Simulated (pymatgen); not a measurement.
# X-ray powder lines of SrFeO₃

SrFeO₃ in the cubic space group Pm3̄m, with a = 3.829 Å (computed by DFT). This is a computed pattern, not a measured one: kinematic X-ray intensities for Cu Kα radiation (1.5418 Å) from 5° to 130°, with the atoms at rest and neutral spherical atoms. Lines under 0.5 % of the strongest are left out.

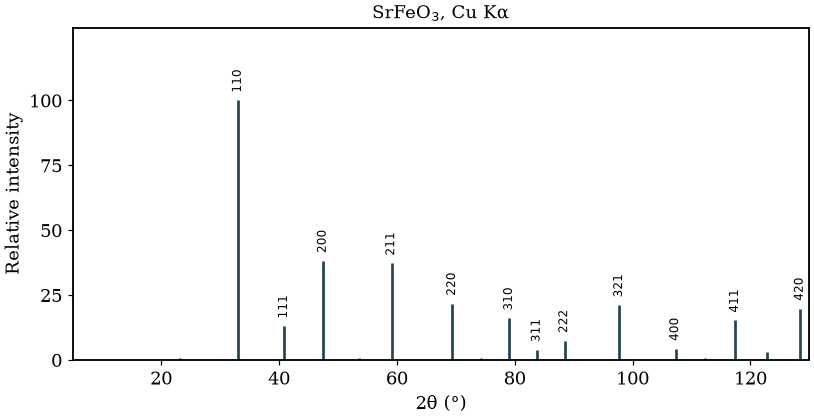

The strongest line is (110) at 2θ = 33.09°, which by Bragg's law belongs to a spacing of 2.707 Å. The next strongest, (200) at 47.49°, reaches 38 % of it. In a cubic cell a = d√(h² + k² + l²); (420) at 128.44° has d = 0.8561 Å and so gives a = 0.8561 × √20 = 3.829 Å. Beyond 80° no line exceeds 22 %; atomic scattering factors for X-rays fall with angle.

Run time: 1.9 s on 1 thread of Arm Neoverse N1, shared host (pymatgen, X-ray powder pattern, SrFeO3).
